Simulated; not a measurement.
# Monolayer Bi2Te3, strain +4 %: surface electronic structure

Wanted: the bands by layer, the work function or ionisation potential, and valence spectra of monolayer Bi2Te3, strain +4 %. Spin–orbit coupling is left out of the bands unless a step names it.

Calculated with an electronic-structure code; DFT, PBEsol, plane-wave PAW, scalar-relativistic; PAW set soft_1.

### Step 1. The starting structure

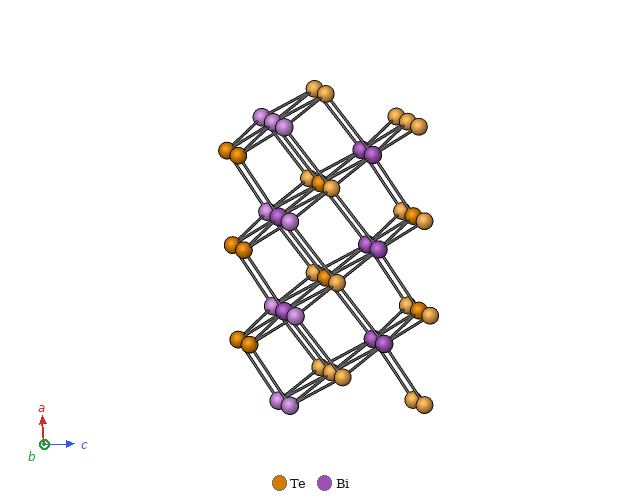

Start, viewed from the side, with the c axis across the page; tellurium orange, bismuth purple. 2×1×1 cells are drawn. Some periodic images of atoms are drawn too.

The cell holds 5 atoms: 3 Te and 2 Bi. Cell: a = 4.561 Å, b = 4.561 Å, c = 22.553 Å, α = 90.0°, β = 90.0°, γ = 120.0°. It derives from Bi2Te3. How the cell was made: sheets cut from a layered crystal; 1 sheet; biaxial strain (%): 4. Regions: L1, 1 atom (1 Te); L2, 1 atom (1 Bi); L3, 1 atom (1 Te); rest, 2 atoms (1 Bi and 1 Te). Vacuum lies along c.

### Step 2. Relaxation

Levels and vacuum steps follow bond lengths, so the atoms are relaxed first. A dispersion term is on.

Input file input.yaml:

```yaml
crystal:
  lattice:
    - [4.56144, 0.0, 0.0]
    - [-2.28072, 3.9503229178, 0.0]
    - [0.0, 0.0, 22.5530903334]
  atoms:
    - { symbol: Te, position: [0.333333333, 0.666666667, 0.667451339] }
    - { symbol: Bi, position: [0.0, 0.0, 0.590148769] }
    - { symbol: Te, position: [0.666666667, 0.333333333, 0.5] }
    - { symbol: Bi, position: [0.333333333, 0.666666667, 0.409851231] }
    - { symbol: Te, position: [0.0, 0.0, 0.332548661] }
kpoints:
  mp_grid: { grid: [6, 6, 1] }
scf:
  occupations: { method: fermi_dirac, width: 0.02 }
  n_extra_bands: 8
hamiltonian:
  xc: pbesol
  pseudopotentials: { kind: paw, paw: { folder: soft_1 }, xc_functional: pbe }
  dispersion: d3bj
output:
  forces: true
  write_potential: true
  volumetric_format: []
relax:
  f_tol: 0.03
  max_steps: 45
```

Started as:

```console
> dft run input.yaml --threads 4 --pin off --max-ram 11264MiB --backend cpu --events-out ev --progress --plain --runs-dir out
```

Numbers of over 12 decimals in the logs are rounded to 6 here.

The program printed:

```text
scf.n_extra_bands = 8 over 39 filled bands (N_el = 78.0): the run solves 47 bands
Engine: dft, x86_64-unknown-linux-gnu
Pseudopotentials: kind: paw
Pseudopotential: Te, paw, valence charge 16, recommended cutoff 420 eV (normal), soft_1/Te.paw
Pseudopotential: Bi, paw, valence charge 15, recommended cutoff 420 eV (normal), soft_1/Bi.paw
Functional definition: PBEsol
  exchange = pbesol_x
  correlation = pbesol_c
Crystal: 5 atoms, lattice volume = 406.388 Å³
Basis set: ecut = 420 eV, 8013 PW (Γ), exchange–correlation on 64×64×320 points (8 copies of the dense FFT grid, shifted against one another)
Bands: 47, of which v1, the nominal top of the filled ones, is band 39 counted from 1 (38 counted from 0)
Symmetry: 12 space group operations
Space group: P-3m1 (ITA 164), of the structure as read, at distance tolerance 7.4e-5 Å
k-points: 7 of 36
Non-local potential: Te, projectors of the file, l = 0: 2, l = 1: 2, l = 2: 2, l = 3: 1
Non-local potential: Bi, projectors of the file, l = 0: 2, l = 1: 2, l = 2: 2, l = 3: 1
PAW form: soft (Blöchl's): semilocal exchange-correlation on the pseudo side does not see the compensation charge
PAW frozen core: Te, regenerated for the run's functional, and the local potential with it (the file was generated under x = pbe(κ = 0.804, μ = 0.219515), c = pbe(β = 0.066725))
PAW frozen core: Bi, regenerated for the run's functional, and the local potential with it (the file was generated under x = pbe(κ = 0.804, μ = 0.219515), c = pbe(β = 0.066725))
PAW one-centre angular grid: Te, 590 points (default); XC on 64 Gauss nodes
PAW one-centre angular grid: Bi, 590 points (default); XC on 64 Gauss nodes
Initial density: superposition of atomic densities (neutral atoms: chi_scale 0, normalization atom)
Initial wavefunctions: pseudopotential atomic-orbital guess
Functional: x = pbesol(κ = 0.804, μ = 0.123457), c = pbesol(β = 0.046)
iter 1 solved again at ethr=2.54e-3 eV; its pass at ethr=3.10e-3 eV (dr2=1.98e0 eV) is discarded
SCF iter   1: F=—  HF=-45196.317354 eV  |F-HF|=—  |Δ(HF+E_count)|=         —  Δρ=1.31e-2  dr2=1.94e0  ethr=2.54e-3  ⟨swp⟩=1.1  Hψ=2038  notcnv=0
preconditioner: auto → Resta (q_TF=auto, 2.072 Å⁻¹)  ε∞=2.5  [insulator: Δε(μ)=1.114 eV  Ē_g=8.079 eV  σ=0.020 eV  W_gap=1.00  n_scr=68 (ndim 8)  ℏωp=9.7 eV  f_vac=0.519  D(μ)=0.00/eV (n_scr^D=0)  ε∞_Penn≈2.5  vacuum switching on, ρ_ref=4.7e-3 e/Å³]
SCF iter   2: F=—  HF=-45196.009719 eV  |F-HF|=—  |Δ(HF+E_count)|=   3.08e-1  Δρ=6.23e-3  dr2=1.07e0  ethr=2.48e-3  ⟨swp⟩=3.7  Hψ=603  notcnv=0  defer=3
SCF iter   3: F=—  HF=-45195.943953 eV  |F-HF|=—  |Δ(HF+E_count)|=   6.58e-2  Δρ=4.53e-3  dr2=3.95e-1  ethr=1.37e-3  ⟨swp⟩=3.0  Hψ=468  notcnv=0  defer=10
SCF iter   4: F=—  HF=-45195.909069 eV  |F-HF|=—  |Δ(HF+E_count)|=   3.49e-2  Δρ=2.40e-3  dr2=6.73e-2  ethr=5.06e-4  ⟨swp⟩=2.0  Hψ=381  notcnv=0  defer=11
SCF iter   5: F=—  HF=-45195.903155 eV  |F-HF|=—  |Δ(HF+E_count)|=   5.91e-3  Δρ=5.92e-4  dr2=2.39e-3  ethr=8.63e-5  ⟨swp⟩=3.0  Hψ=412  notcnv=0  defer=11
SCF iter   6: F=—  HF=-45195.903533 eV  |F-HF|=—  |Δ(HF+E_count)|=   3.77e-4  Δρ=1.16e-4  dr2=4.70e-5  ethr=3.07e-6  ⟨swp⟩=2.0  Hψ=396  notcnv=0  defer=11
SCF iter   7: F=-45195.903562 eV  HF=-45195.903577 eV  |F-HF|=1.47e-5  |Δ(HF+E_count)|=   4.42e-5  Δρ=3.53e-5  dr2=1.84e-5  ethr=2.88e-8  ⟨swp⟩=12.0  Hψ=3134  notcnv=0
SCF 1 converged in 7 iterations: F = -45195.903562 eV  dr2 = 1.84e-5
  greatest PAW one-centre occupation: 0.998 electrons in one spin orbital (limit 2), on the Te atom at site 4 (counted from 0), in its partial waves of l = 2
relax step   1: F+E_penalty+E_count = -45195.90356238 eV  Δ(F+E_penalty+E_count) = +0.000e0 eV  max|allowed force component| = 7.542e-1 eV/Å  Δτ_max = 0.0000 Å  (7 SCF iters, dr2 threshold 2.25e-5 eV, accepted)
Initial density: handed on by an earlier stage of this run
Initial wavefunctions: those handed on with the density
iter 1 solved again at ethr=3.98e-5 eV; its pass at ethr=3.10e-3 eV (dr2=3.10e-2 eV) is discarded
SCF iter   1: F=—  HF=-45196.066368 eV  |F-HF|=—  |Δ(HF+E_count)|=         —  Δρ=2.76e-3  dr2=3.30e-2  ethr=3.98e-5  ⟨swp⟩=2.0  Hψ=1382  notcnv=0  defer=11
preconditioner: auto → Resta (q_TF=auto, 2.072 Å⁻¹)  ε∞=2.4  [insulator: Δε(μ)=0.580 eV  Ē_g=8.173 eV  σ=0.020 eV  W_gap=1.00  n_scr=68 (ndim 8)  ℏωp=9.7 eV  f_vac=0.540  D(μ)=0.00/eV (n_scr^D=0)  ε∞_Penn≈2.4  vacuum switching on, ρ_ref=4.8e-3 e/Å³]
SCF iter   2: F=—  HF=-45196.063103 eV  |F-HF|=—  |Δ(HF+E_count)|=   3.26e-3  Δρ=1.41e-3  dr2=1.68e-2  ethr=3.98e-5  ⟨swp⟩=3.1  Hψ=450  notcnv=0  defer=11
SCF iter   3: F=—  HF=-45196.062455 eV  |F-HF|=—  |Δ(HF+E_count)|=   6.48e-4  Δρ=9.98e-4  dr2=1.38e-2  ethr=2.15e-5  ⟨swp⟩=3.1  Hψ=451  notcnv=0  defer=11
SCF iter   4: F=—  HF=-45196.061090 eV  |F-HF|=—  |Δ(HF+E_count)|=   1.36e-3  Δρ=1.42e-4  dr2=8.12e-5  ethr=1.77e-5  ⟨swp⟩=2.6  Hψ=387  notcnv=0  defer=11
SCF iter   5: F=-45196.061135 eV  HF=-45196.061133 eV  |F-HF|=2.32e-6  |Δ(HF+E_count)|=   4.26e-5  Δρ=3.57e-5  dr2=6.84e-6  ethr=4.56e-8  ⟨swp⟩=13.0  Hψ=3129  notcnv=0
SCF 2 converged in 5 iterations: F = -45196.061135 eV  dr2 = 6.84e-6
relax step   2: F+E_penalty+E_count = -45196.06113514 eV  Δ(F+E_penalty+E_count) = -1.576e-1 eV  max|allowed force component| = 2.822e-1 eV/Å  Δτ_max = 0.1948 Å  (5 SCF iters, dr2 threshold 3.55e-5 eV, accepted)
SCF iter   1: F=—  HF=-45196.093785 eV  |F-HF|=—  |Δ(HF+E_count)|=         —  Δρ=1.74e-3  dr2=3.64e-2  ethr=1.70e-4  ⟨swp⟩=6.0  Hψ=1008  notcnv=0  defer=11
preconditioner: auto → Resta (q_TF=auto, 2.072 Å⁻¹)  ε∞=2.4  [insulator: Δε(μ)=0.511 eV  Ē_g=8.252 eV  σ=0.020 eV  W_gap=1.00  n_scr=68 (ndim 8)  ℏωp=9.7 eV  f_vac=0.548  D(μ)=0.00/eV (n_scr^D=0)  ε∞_Penn≈2.4  vacuum switching on, ρ_ref=4.9e-3 e/Å³]
SCF iter   2: F=—  HF=-45196.092980 eV  |F-HF|=—  |Δ(HF+E_count)|=   8.05e-4  Δρ=1.46e-3  dr2=3.34e-2  ethr=4.66e-5  ⟨swp⟩=3.1  Hψ=515  notcnv=0  defer=11
SCF iter   3: F=—  HF=-45196.089901 eV  |F-HF|=—  |Δ(HF+E_count)|=   3.08e-3  Δρ=7.76e-4  dr2=2.65e-3  ethr=4.28e-5  ⟨swp⟩=3.0  Hψ=433  notcnv=0  defer=11
SCF iter   4: F=—  HF=-45196.089998 eV  |F-HF|=—  |Δ(HF+E_count)|=   9.74e-5  Δρ=2.08e-4  dr2=1.42e-4  ethr=3.40e-6  ⟨swp⟩=2.0  Hψ=359  notcnv=0  defer=11
SCF iter   5: F=—  HF=-45196.090023 eV  |F-HF|=—  |Δ(HF+E_count)|=   2.48e-5  Δρ=3.75e-5  dr2=5.31e-6  ethr=1.82e-7  ⟨swp⟩=2.0  Hψ=454  notcnv=0  defer=11
SCF iter   6: F=-45196.090026 eV  HF=-45196.090026 eV  |F-HF|=1.58e-7  |Δ(HF+E_count)|=   3.04e-6  Δρ=8.64e-6  dr2=3.14e-7  ethr=6.38e-9  ⟨swp⟩=11.0  Hψ=2734  notcnv=0
SCF 3 converged in 6 iterations: F = -45196.090026 eV  dr2 = 3.14e-7
relax step   3: F+E_penalty+E_count = -45196.09002584 eV  Δ(F+E_penalty+E_count) = -2.889e-2 eV  max|allowed force component| = 2.412e-2 eV/Å  Δτ_max = 0.0902 Å  (6 SCF iters, dr2 threshold 4.98e-6 eV, accepted)
iter 1 solved again at ethr=4.03e-10 eV; its pass at ethr=3.10e-3 eV (dr2=3.15e-7 eV) is discarded
SCF iter   1: F=—  HF=-45196.090025 eV  |F-HF|=—  |Δ(HF+E_count)|=         —  Δρ=8.64e-6  dr2=3.15e-7  ethr=4.03e-10  ⟨swp⟩=1.0  Hψ=826  notcnv=0  defer=11
preconditioner: auto → Resta (q_TF=auto, 2.072 Å⁻¹)  ε∞=2.4  [insulator: Δε(μ)=0.495 eV  Ē_g=8.252 eV  σ=0.020 eV  W_gap=1.00  n_scr=68 (ndim 8)  ℏωp=9.7 eV  f_vac=0.548  D(μ)=0.00/eV (n_scr^D=0)  ε∞_Penn≈2.4  vacuum switching on, ρ_ref=4.9e-3 e/Å³]
SCF iter   2: F=—  HF=-45196.090026 eV  |F-HF|=—  |Δ(HF+E_count)|=   1.29e-6  Δρ=4.65e-6  dr2=1.55e-7  ethr=4.03e-10  ⟨swp⟩=2.6  Hψ=463  notcnv=0  defer=11
SCF iter   3: F=—  HF=-45196.090026 eV  |F-HF|=—  |Δ(HF+E_count)|=   8.12e-8  Δρ=3.12e-6  dr2=1.66e-7  ethr=1.28e-10  ⟨swp⟩=9.1  Hψ=2033  notcnv=0
SCF iter   4: F=-45196.090026 eV  HF=-45196.090026 eV  |F-HF|=1.36e-9  |Δ(HF+E_count)|=   1.69e-8  Δρ=6.08e-7  dr2=3.17e-9  ethr=1.28e-10  ⟨swp⟩=7.7  Hψ=2078  notcnv=0
SCF 4 converged in 4 iterations: F = -45196.090026 eV  dr2 = 3.17e-9
relax step   4: F+E_penalty+E_count = -45196.09002593 eV  Δ(F+E_penalty+E_count) = -8.255e-8 eV  max|allowed force component| = 2.424e-2 eV/Å  Δτ_max = 0.0000 Å  (4 SCF iters, accepted)
NSCF: frozen V_eff on 7 k-points
the band table was solved once a step of the walk had ended and its energy, with any forces and stress, was formed, with the checks that follow a solve (1731 applications of the Hamiltonian). They found nothing against the state; the energy, forces and stress were not computed again (output.eigenvalues in the input reference)
SCF converged after 4 iterations
Free energy (F): -45196.090026 eV
Harris-Foulkes:  -45196.090026 eV  (|F-HF|=1.36e-9)
Internal energy: -45196.090026 eV  (E = F + TS)
E sigma→0 (E₀):  -45196.090026 eV
Entropy (-TS):   -0.000000 eV (-0.000 meV/atom)
Fermi energy:    0.445432 eV
--- Per-component energies (eV) ---
  E_band       = -1637.323647
  E_kinetic    = 1020.191487
  E_local      = -49814.169719  (includes V_loc(G=0)·N_el)
  E_nonlocal   = 1026.468854
  E_hartree    = 24236.214323
  E_xc         = -665.112967
  E_vxc        = -566.713264  (∫ρ·V_xc dr)
  E_paw        = -34796.475943  (= ΣΔE_a)
  E_vpaw       = -1775.537937  (= ΣTr[D̂ρ^β])
  E_aug_tail   = 0.000656  (compensation charges beyond the density's cutoff)
  E_ewald      = 13797.075316
  E_disp       = -1.586055  (pairwise vdW)
  E_core_change = 1.304022  (= ΣΔE_core)
  E_smearing   = -0.000000  (= −TS)
  E_closure    = -0.000000  (closes the sum)
  Σ components = -45196.090026   (vs F -45196.090026, Δ=0.00e0)
--- Forces (eV/Å), atoms counted from 1 ---
  atom   1  Te     0.00000000    -0.00000000     0.02042175
  atom   2  Bi     0.00000000     0.00000000    -0.02424238
  atom   3  Te    -0.00000000     0.00000000     0.00000000
  atom   4  Bi     0.00000000    -0.00000000     0.02424238
  atom   5  Te     0.00000000     0.00000000    -0.02042175
  max |Σ_I F_I| component: 3.47e-18 eV/Å
--- Band table (eV; the first three rows and the last of 7) ---
  k-point 0: bands = [... 35 lower, -0.3461, -0.3400, -0.3400, -0.3343, 0.6750, 1.6050, 1.6050, 2.1686, ... 4 higher]
  k-point 1: bands = [... 35 lower, -0.5475, -0.2679, -0.1789, 0.1795, 1.3062, 2.0009, 2.2170, 2.5650, ... 4 higher]
  k-point 2: bands = [... 35 lower, -1.1704, -0.3519, -0.2143, -0.0416, 1.7007, 2.5114, 2.9915, 3.3223, ... 4 higher]
  k-point 6: bands = [... 35 lower, -1.6956, -0.5201, 0.1040, 0.1040, 2.7050, 2.9446, 2.9446, 4.4221, ... 4 higher]
--- Relaxed structure (4 steps of the walk, 4 accepted, 0 SCFs on fresh bases) ---
  F+E_penalty+E_count = -45196.09002593 eV   max|allowed force component| = 2.424e-2 eV/Å
  atoms:
    - { symbol: Te, position: [0.333333, 0.666667, 0.654831] }
    - { symbol: Bi, position: [-4.483415820190231e-17, -1.7023419709540433e-17, 0.583930] }
    - { symbol: Te, position: [0.666667, 0.333333, 0.500000] }
    - { symbol: Bi, position: [0.333333, 0.666667, 0.416070] }
    - { symbol: Te, position: [-3.793996122436586e-17, -1.7023419709540433e-17, 0.345169] }
```

Run time: 38 s. Hardware: 4 threads of Intel Xeon at 2.50GHz (Skylake/Cascade Lake), shared host; peak memory 0.83 GiB; 72 s of CPU time.

The steps of the relaxation:

```csv
step,energy less that of the first step (eV),largest force component (eV/Å)
1,0.0000,0.7542
2,-0.1576,0.2822
3,-0.1865,0.0241
4,-0.1865,0.0242
```

Forces are held to the 12 operations that the run works with; a distortion that breaks them can't arise in this run.

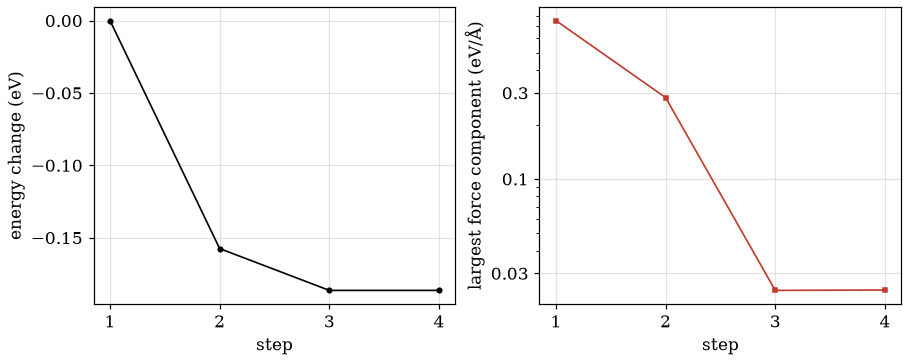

Energy and largest force along the relaxation.

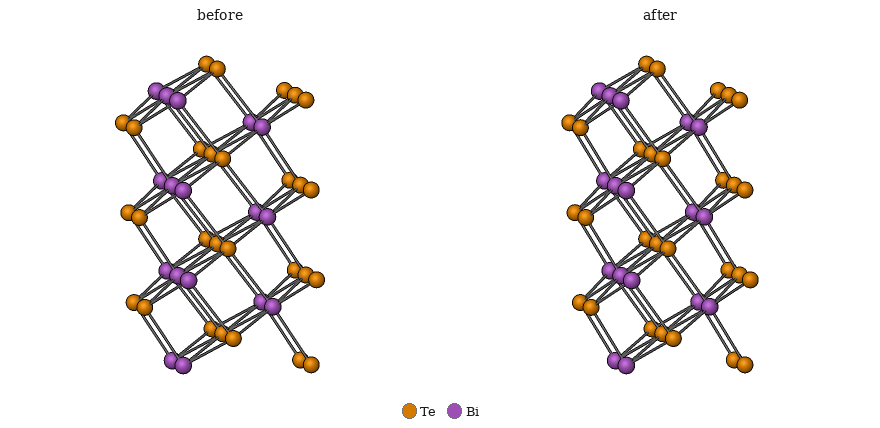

The structure before and after the relaxation, drawn at the same scale.

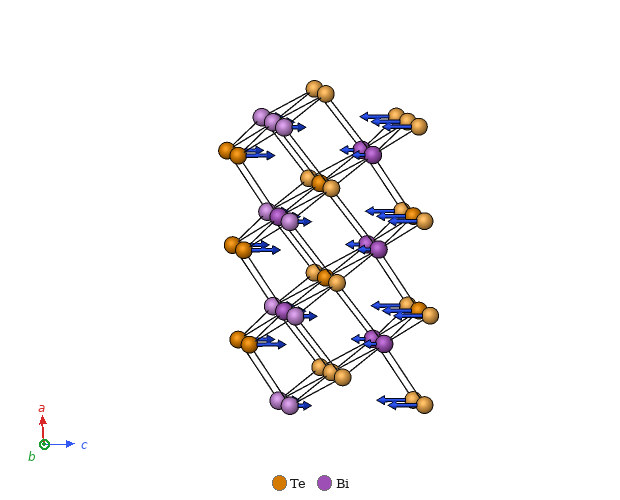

Displacements in the relaxation, exaggerated; the longest in the cell stands for 0.28 Å. 2×1×1 cells are drawn. Some periodic images of atoms are drawn too.

The atoms that moved most (Å):

```csv
atom,dx,dy,dz,length
Te5,0.000,0.000,0.285,0.285
Te1,0.000,0.000,-0.285,0.285
Bi4,0.000,0.000,0.140,0.140
Bi2,0.000,0.000,-0.140,0.140
```

The relaxed structure:

```cif
data_structure
_symmetry_space_group_name_H-M 'P 1'
_symmetry_Int_Tables_number 1
_cell_length_a 4.5614
_cell_length_b 4.5614
_cell_length_c 22.5531
_cell_angle_alpha 90.000
_cell_angle_beta 90.000
_cell_angle_gamma 120.000
_cell_volume 406.39
loop_
_atom_site_label
_atom_site_type_symbol
_atom_site_fract_x
_atom_site_fract_y
_atom_site_fract_z
_atom_site_occupancy
Te1 Te 0.33333 0.66667 0.65483 1
Bi2 Bi 0.00000 0.00000 0.58393 1
Te3 Te 0.66667 0.33333 0.50000 1
Bi4 Bi 0.33333 0.66667 0.41607 1
Te5 Te 0.00000 0.00000 0.34517 1
```

Numbers from this step:

```yaml
free_energy: -45196.0900 eV
fermi_energy: 0.4454 eV
symmetry_operations: 12
gap_on_the_k_mesh: 0.4955 eV
ionisation_potential_upper_face: 5.709 eV
upper_vacuum_level_less_the_lowest_empty_level_kohn_sham_affinity: 5.213 eV
ionisation_potential_lower_face: 5.709 eV
```

The relaxation ends 37 meV an atom lower, with a largest force component of 0.024 eV/Å.

[end of part 1 of 2]

[Logs are printed without paths, hosts, clocks, repeated set-up lines and the standing remarks that a program may print on its own settings, such as how far it seeks lower states.]

[Hosts, paths, dates, database ids (printed as entryN), source tags and the programs' standing remarks are cut or masked in the printed files.]

[Maps of the electrostatic potential energy from the program leave out the sawtooth potential of an applied field or a dipole correction, so their vacuum need not be flat; work functions include it.]
